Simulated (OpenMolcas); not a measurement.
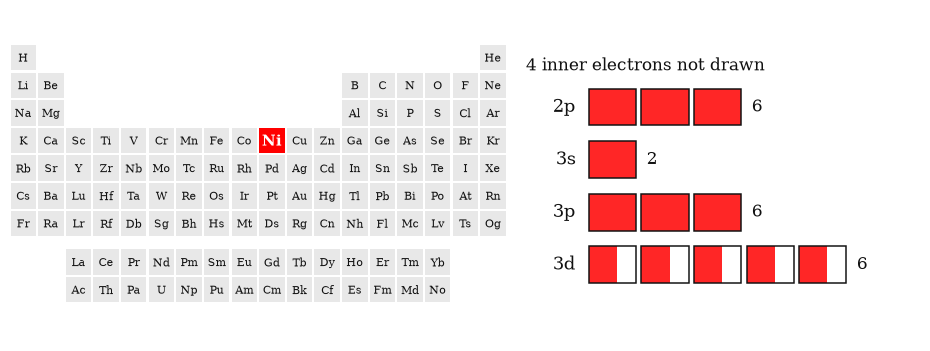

Figure 1. Left, the place of nickel in the periodic table; right, the outer shells of the leading configuration of the lowest level: a box for each of the 2l + 1 orbitals, shaded by the share of the shell that is filled, with the electron count at the right.

**Multiconfigurational calculation: Ni⁴⁺ (part 1 of 2)**

System: Ni⁴⁺, among 6 point charges of −2 e at 1.85 Å, trigonal antiprism (D3d), axial distortion 1.16, whose field is part of the energies.
Method: state-averaged CASSCF, active space 6 electrons in the shell 3d, basis ANO-RCC-VTZP, DKH2 scalar Hamiltonian, spin-orbit coupling by RASSI with atomic mean-field integrals (OpenMolcas).

**Input**
```
&GATEWAY
Coord
1

Ni 0.0 0.0 0.0
Basis=ANO-RCC-VTZP
Group=XYZ
NoMove
AngMom=0.0 0.0 0.0
AMFI
XField
3 Angstrom 0
0.000000 1.655532 0.825659 -2.000000
1.433733 -0.827766 0.825659 -2.000000
1.433733 0.827766 -0.825659 -2.000000
&SEWARD
&RASSCF
FileOrb=start.orb
Symmetry=1
Spin=5
nActEl=6 0 0
Inactive=3 6
Ras2=5 0
CIRoot=5 5 1
SDav=5
CIMx=300
Iter=120 100
PrWF=0.3
OrbListing=Nothing
MaxOrb=0
>>> COPY $Project.JobIph JOB001
&RASSCF
FileOrb=start.orb
Symmetry=1
Spin=3
nActEl=6 0 0
Inactive=3 6
Ras2=5 0
CIRoot=45 45 1
SDav=45
CIMx=300
Iter=120 100
PrWF=0.3
OrbListing=Nothing
MaxOrb=0
>>> COPY $Project.JobIph JOB002
&RASSCF
FileOrb=start.orb
Symmetry=1
Spin=1
nActEl=6 0 0
Inactive=3 6
Ras2=5 0
CIRoot=50 50 1
SDav=50
CIMx=300
Iter=120 100
PrWF=0.3
OrbListing=Nothing
MaxOrb=0
>>> COPY $Project.JobIph JOB003
&RASSI
NrOfJobIphs=3 5 45 50
1 2 3 4 5
1 2 3 4 5 6 7 8 9 10 11 12 13 14 15 16 17 18 19 20 21 22 23 24 25 26 27
28 29 30 31 32 33 34 35 36 37 38 39 40 41 42 43 44 45
1 2 3 4 5 6 7 8 9 10 11 12 13 14 15 16 17 18 19 20 21 22 23 24 25 26 27
28 29 30 31 32 33 34 35 36 37 38 39 40 41 42 43 44 45 46 47 48 49 50
IphNames
JOB001
JOB002
JOB003
EJob
SpinOrbit
DIPRint=1.0
SOCoupling=1000.0
Subsets=2
Property=9
'ANGMOM' 1 'ANGMOM' 2 'ANGMOM' 3 'MLTPL  1' 1 'MLTPL  1' 2 'MLTPL  1' 3
'AMFI' 1 'AMFI' 2 'AMFI' 3
SOProperty=3
'ANGMOM' 1 'ANGMOM' 2 'ANGMOM' 3
```

The file start.orb holds starting orbitals from an earlier step. A driver script formed the levels outside the program, from RASSI's spin-orbit matrix and the active-space energies, averaged over the components of each term or state.

Hardware: 1 thread of Arm Neoverse V1, 24 GiB of memory available, shared host.

Launched with:
```bash
OMP_NUM_THREADS=1 MOLCAS_MEM=1689 MOLCAS_PROJECT=a pymolcas a.inp > a.log  # once for each step of the input, in one work folder
```

**Output (extracts)**
```
--- SEWARD ---
Basis set label: NI.ANO-RCC...6S5P3D2F1G.

      Electronic valence basis set:
      ------------------
      Associated Effective Charge  28.000000 au
      Associated Actual Charge     28.000000 au
      Nuclear Model: Point charge

      Shell  nPrim  nBasis  Cartesian Spherical Contaminant
         s      21       6        X
         p      15       5        X
         d      10       3                 X
         f       6       2                 X
         g       4       1                 X
                  Relativistic Douglas-Kroll-Hess integrals:
                    - DKH order of Hamiltonian: 2
                    - DKH order of Properties : 0
                  Atomic mean-field integrals
--- RASSCF ---
Wave function specifications:
      -----------------------------

      Number of closed shell electrons          18
      Number of electrons in active shells       6
      Max number of holes in RAS1 space          0
      Max nr of electrons in RAS3 space          0
      Number of inactive orbitals                9
      Number of active orbitals                  5
      Number of secondary orbitals              45
      Spin quantum number                      2.0
      State symmetry                             1
Orbital specifications:
      -----------------------

      Symmetry species                           1   2
                                                ag  au
      Frozen orbitals                            0   0
      Inactive orbitals                          3   6
      Active orbitals                            5   0
      RAS1 orbitals                              0   0
      RAS2 orbitals                              5   0
      RAS3 orbitals                              0   0
      Secondary orbitals                        22  23
      Deleted orbitals                           0   0
      Number of basis functions                 30  29
      Number of CSFs                             5
      Number of root(s) required                 5
      Iter CI   SX   CI       RASSCF       Energy    max ROT     max BLB   max BLB  Level Ln srch  Step   QN
          iter iter root      energy       change     param      element    value   shift minimum  type update
 Nr of preliminary CI iterations:   1
      Total energies have been shifted. Add                -1000.00 au
        1   1    9    0  -527.85010633    0.00E+00  -2.10E-01*   8  16 1  8.65E-01*  0.00   0.00    SX    NO
        2   1   11    0  -528.70042495   -8.50E-01* -4.89E-02    6  12 2  4.17E-01*  0.05   0.00    SX    NO
        3   1   10    0  -528.77871620   -7.83E-02* -3.16E-02    4  10 2 -1.43E-01*  0.00   0.00    SX    NO
        4   1   11    0  -528.79018782   -1.15E-02* -1.89E-02    6  12 2  9.28E-02*  0.00   0.00    SX    NO
        5   1   10    0  -528.79382489   -3.64E-03* -7.02E-03    4  10 2 -5.27E-02*  0.00   0.63    QN   YES
        6   1    8    0  -528.79582361   -2.00E-03* -4.85E-04    4  10 2 -1.71E-03*  0.00   1.04    QN   YES
        7   1    7    0  -528.79582647   -2.86E-06*  4.29E-04    6  10 1 -2.39E-04*  0.00   0.94    QN   YES
        8   1    7    0  -528.79582652   -4.99E-08* -1.63E-04    6  10 1  1.47E-04*  0.00   0.62    QN   YES
        9   1    4    0  -528.79582655   -3.31E-08* -8.27E-07    6  14 1  2.20E-06   0.00   1.00    QN   YES
       10   1    2    0  -528.79582655   -5.91E-12  -3.70E-08    6  12 2  4.99E-07   0.00   2.50    QN   YES
      Convergence after 10 iterations
       11   1    2    0  -528.79582655   -9.09E-13  -3.70E-08    6  15 2  1.02E-07   0.00   2.50    QN   YES
      Natural orbitals and occupation numbers for root  1
      sym 1:   1.000000   1.000000   2.000000   1.000000   1.000000
      Natural orbitals and occupation numbers for root  2
      sym 1:   1.000000   2.000000   1.000000   1.000000   1.000000
      Natural orbitals and occupation numbers for root  3
      sym 1:   1.000000   1.000000   1.000000   2.000000   1.000000
::    RASSCF root number  1 Total energy:  -1528.81305284
::    RASSCF root number  2 Total energy:  -1528.80253892
::    RASSCF root number  3 Total energy:  -1528.80253891
::    RASSCF root number  4 Total energy:  -1528.78050105
::    RASSCF root number  5 Total energy:  -1528.78050104
--- RASSCF ---
Wave function specifications:
      -----------------------------

      Number of closed shell electrons          18
      Number of electrons in active shells       6
      Max number of holes in RAS1 space          0
      Max nr of electrons in RAS3 space          0
      Number of inactive orbitals                9
      Number of active orbitals                  5
      Number of secondary orbitals              45
      Spin quantum number                      1.0
      State symmetry                             1
Orbital specifications:
      -----------------------

      Symmetry species                           1   2
                                                ag  au
      Frozen orbitals                            0   0
      Inactive orbitals                          3   6
      Active orbitals                            5   0
      RAS1 orbitals                              0   0
      RAS2 orbitals                              5   0
      RAS3 orbitals                              0   0
      Secondary orbitals                        22  23
      Deleted orbitals                           0   0
      Number of basis functions                 30  29
      Number of CSFs                            45
      Number of root(s) required                45
      Iter CI   SX   CI       RASSCF       Energy    max ROT     max BLB   max BLB  Level Ln srch  Step   QN
          iter iter root      energy       change     param      element    value   shift minimum  type update
 Nr of preliminary CI iterations:   1
      Total energies have been shifted. Add                -1000.00 au
        1   1    9    0  -528.59196857    0.00E+00   8.14E-03    8  16 1 -2.08E-02*  0.00   0.00    SX    NO
        2   1    9    0  -528.59250578   -5.37E-04* -2.61E-03    4  12 2 -1.52E-02*  0.00   0.00    SX    NO
        3   1    8    0  -528.59258309   -7.73E-05* -1.62E-03    4  12 2  7.14E-03*  0.00   0.00    SX    NO
        4   1    8    0  -528.59260904   -2.60E-05* -9.43E-04    4  12 2 -4.60E-03*  0.00   0.00    SX    NO
        5   1    8    0  -528.59261841   -9.37E-06* -3.55E-04    4  12 2  2.72E-03*  0.00   0.62    QN   YES
        6   1    4    0  -528.59262372   -5.31E-06*  1.79E-05    6  10 1 -8.99E-06   0.00   1.00    QN   YES
        7   1    4    0  -528.59262372   -1.10E-10   7.03E-06    6  10 1  5.88E-06   0.00   0.63    QN   YES
      Convergence after  7 iterations
        8   1    4    0  -528.59262372   -5.93E-11   7.03E-06    3  11 1  3.38E-07   0.00   0.63    QN   YES
      Natural orbitals and occupation numbers for root  1
      sym 1:   0.697703   1.420967   1.420921   0.697759   1.762650
      Natural orbitals and occupation numbers for root  2
      sym 1:   0.744859   0.903617   1.761329   1.296682   1.293514
      Natural orbitals and occupation numbers for root  3
      sym 1:   0.900630   1.327908   1.263003   0.748091   1.760368
::    RASSCF root number  1 Total energy:  -1528.67456015
::    RASSCF root number  2 Total energy:  -1528.67453752
::    RASSCF root number  3 Total energy:  -1528.67453752
::    RASSCF root number  4 Total energy:  -1528.67201143
::    RASSCF root number  5 Total energy:  -1528.67201142
::    RASSCF root number  6 Total energy:  -1528.67006606
::    RASSCF root number  7 Total energy:  -1528.66527208
::    RASSCF root number  8 Total energy:  -1528.66527208
::    RASSCF root number  9 Total energy:  -1528.66150931
::    RASSCF root number 10 Total energy:  -1528.66150931
::    RASSCF root number 11 Total energy:  -1528.65889363
::    RASSCF root number 12 Total energy:  -1528.65369040
::    RASSCF root number 13 Total energy:  -1528.65296711
::    RASSCF root number 14 Total energy:  -1528.65296711
::    RASSCF root number 15 Total energy:  -1528.64566419
::    RASSCF root number 16 Total energy:  -1528.64566418
::    RASSCF root number 17 Total energy:  -1528.64485001
::    RASSCF root number 18 Total energy:  -1528.64138856
::    RASSCF root number 19 Total energy:  -1528.63938591
::    RASSCF root number 20 Total energy:  -1528.63938591
::    RASSCF root number 21 Total energy:  -1528.63764789
::    RASSCF root number 22 Total energy:  -1528.63556977
::    RASSCF root number 23 Total energy:  -1528.63353714
::    RASSCF root number 24 Total energy:  -1528.63353714
::    RASSCF root number 25 Total energy:  -1528.62520186
::    RASSCF root number 26 Total energy:  -1528.62520186
::    RASSCF root number 27 Total energy:  -1528.62056848
::    RASSCF root number 28 Total energy:  -1528.62056848
::    RASSCF root number 29 Total energy:  -1528.61988787
::    RASSCF root number 30 Total energy:  -1528.61961515
--- RASSCF ---
Wave function specifications:
      -----------------------------

      Number of closed shell electrons          18
      Number of electrons in active shells       6
      Max number of holes in RAS1 space          0
      Max nr of electrons in RAS3 space          0
      Number of inactive orbitals                9
      Number of active orbitals                  5
      Number of secondary orbitals              45
      Spin quantum number                      0.0
      State symmetry                             1
Orbital specifications:
      -----------------------

      Symmetry species                           1   2
                                                ag  au
      Frozen orbitals                            0   0
      Inactive orbitals                          3   6
      Active orbitals                            5   0
      RAS1 orbitals                              0   0
      RAS2 orbitals                              5   0
      RAS3 orbitals                              0   0
      Secondary orbitals                        22  23
      Deleted orbitals                           0   0
      Number of basis functions                 30  29
      Number of CSFs                            50
      Number of root(s) required                50
      Iter CI   SX   CI       RASSCF       Energy    max ROT     max BLB   max BLB  Level Ln srch  Step   QN
          iter iter root      energy       change     param      element    value   shift minimum  type update
 Nr of preliminary CI iterations:   1
      Total energies have been shifted. Add                -1000.00 au
        1   1    9    0  -528.49135118    0.00E+00   3.71E-03    7  15 1 -9.76E-03*  0.00   0.00    SX    NO
        2   1    9    0  -528.49148701   -1.36E-04* -1.15E-03    4  12 2 -7.64E-03*  0.00   0.00    SX    NO
        3   1    8    0  -528.49150627   -1.93E-05* -7.39E-04    4  12 2  3.61E-03*  0.00   0.00    SX    NO
        4   1    8    0  -528.49151285   -6.58E-06* -4.34E-04    4  12 2 -2.33E-03*  0.00   0.00    SX    NO
        5   1    7    0  -528.49151525   -2.40E-06*  1.65E-04    4  12 2  1.39E-03*  0.00   0.62    QN   YES
        6   1    4    0  -528.49151664   -1.39E-06* -3.24E-06    8  10 1  1.61E-06   0.00   1.00    QN   YES
        7   1    4    0  -528.49151664   -1.23E-11  -1.18E-06    8  10 1 -9.53E-07   0.00   0.74    QN   YES
      Convergence after  7 iterations
        8   1    4    0  -528.49151664   -1.82E-12  -1.18E-06    3  11 1  1.03E-07   0.00   0.74    QN   YES
      Natural orbitals and occupation numbers for root  1
      sym 1:   0.525781   1.496561   1.496561   0.525781   1.955316
      Natural orbitals and occupation numbers for root  2
      sym 1:   0.743873   1.264314   1.264314   0.743873   1.983626
      Natural orbitals and occupation numbers for root  3
      sym 1:   0.467783   1.651706   1.760102   0.938153   1.182256
::    RASSCF root number  1 Total energy:  -1528.61808491
::    RASSCF root number  2 Total energy:  -1528.61678665
::    RASSCF root number  3 Total energy:  -1528.60700253
::    RASSCF root number  4 Total energy:  -1528.60700253
::    RASSCF root number  5 Total energy:  -1528.60612903
::    RASSCF root number  6 Total energy:  -1528.60368466
::    RASSCF root number  7 Total energy:  -1528.60368465
::    RASSCF root number  8 Total energy:  -1528.59668781
::    RASSCF root number  9 Total energy:  -1528.59668780
::    RASSCF root number 10 Total energy:  -1528.59469810
::    RASSCF root number 11 Total energy:  -1528.59469810
::    RASSCF root number 12 Total energy:  -1528.59371417
::    RASSCF root number 13 Total energy:  -1528.59337039
::    RASSCF root number 14 Total energy:  -1528.58526351
::    RASSCF root number 15 Total energy:  -1528.58516333
::    RASSCF root number 16 Total energy:  -1528.58400189
::    RASSCF root number 17 Total energy:  -1528.58400189
::    RASSCF root number 18 Total energy:  -1528.58267809
::    RASSCF root number 19 Total energy:  -1528.58267809
::    RASSCF root number 20 Total energy:  -1528.57863550
::    RASSCF root number 21 Total energy:  -1528.57560647
::    RASSCF root number 22 Total energy:  -1528.57560647
::    RASSCF root number 23 Total energy:  -1528.55543851
::    RASSCF root number 24 Total energy:  -1528.54776444
::    RASSCF root number 25 Total energy:  -1528.54776444
::    RASSCF root number 26 Total energy:  -1528.52835461
::    RASSCF root number 27 Total energy:  -1528.52835461
::    RASSCF root number 28 Total energy:  -1528.52255929
::    RASSCF root number 29 Total energy:  -1528.51437750
::    RASSCF root number 30 Total energy:  -1528.51344599
```

(Continued in part 2.) Outcome of the run: converged.

Cost: the OpenMolcas run behind this took 24 s on one thread of Arm Neoverse V1. The machine was shared, so the time is rough.
